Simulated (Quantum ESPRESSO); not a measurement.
# Lattice vibrations of ZrC along high-symmetry lines

ZrC in the cubic space group Fm3̄m, with a = 4.643 Å. The phonons were computed with LDA in Quantum ESPRESSO by linear response on a 3 × 3 × 3 mesh of wavevectors.

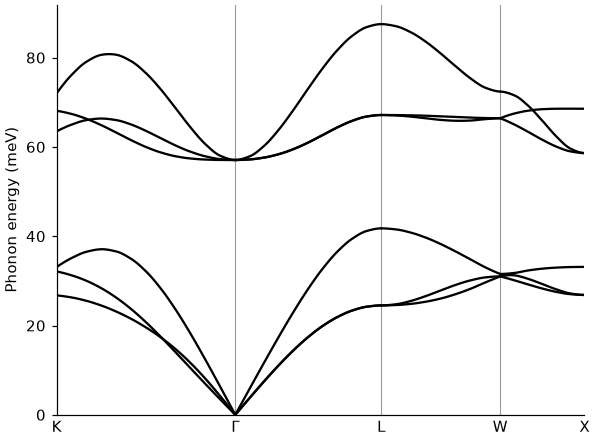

Six branches are drawn, three for each of the two atoms of the primitive cell. The highest frequency on these lines is 87.5 meV, at L. Between 41.8 and 57.1 meV there are no modes; this gap parts the acoustic from the optical branches on these lines.

```
point                   frequencies (meV)
    K  26.7, 32.1, 33.1, 63.5, 68.1, 72.0
    Γ                 0.0 (3×), 57.1 (3×)
    L    24.5 (2×), 41.8, 67.1 (2×), 87.5
    W    31.0 (2×), 31.5, 66.4 (2×), 72.4
    X    26.8 (2×), 33.1, 58.6 (2×), 68.6
```

Measured cost of this study's runs, whether or not they are used above (LDA, ZrC, 2 atoms, k-mesh 9×9×9, cutoff 1115.7 eV), all on 8 MPI ranks of Intel Xeon Platinum 8259CL at 2.50GHz (Skylake/Cascade Lake), shared host:

| program | run | q-mesh | wall time |
| --- | --- | --- | --- |
| Quantum ESPRESSO's pw.x | SCF | – | 8 s |
| Quantum ESPRESSO's ph.x | phonons by linear response | 3×3×3 | 6.5 min |
| Quantum ESPRESSO's epw.x | Wannier functions and couplings on the coarse meshes | 3×3×3 | 11 min |

Each time is that of one step. Some steps read the files of earlier runs, which need not all be listed here.

[This study's Quantum ESPRESSO runs used version 7.5.]
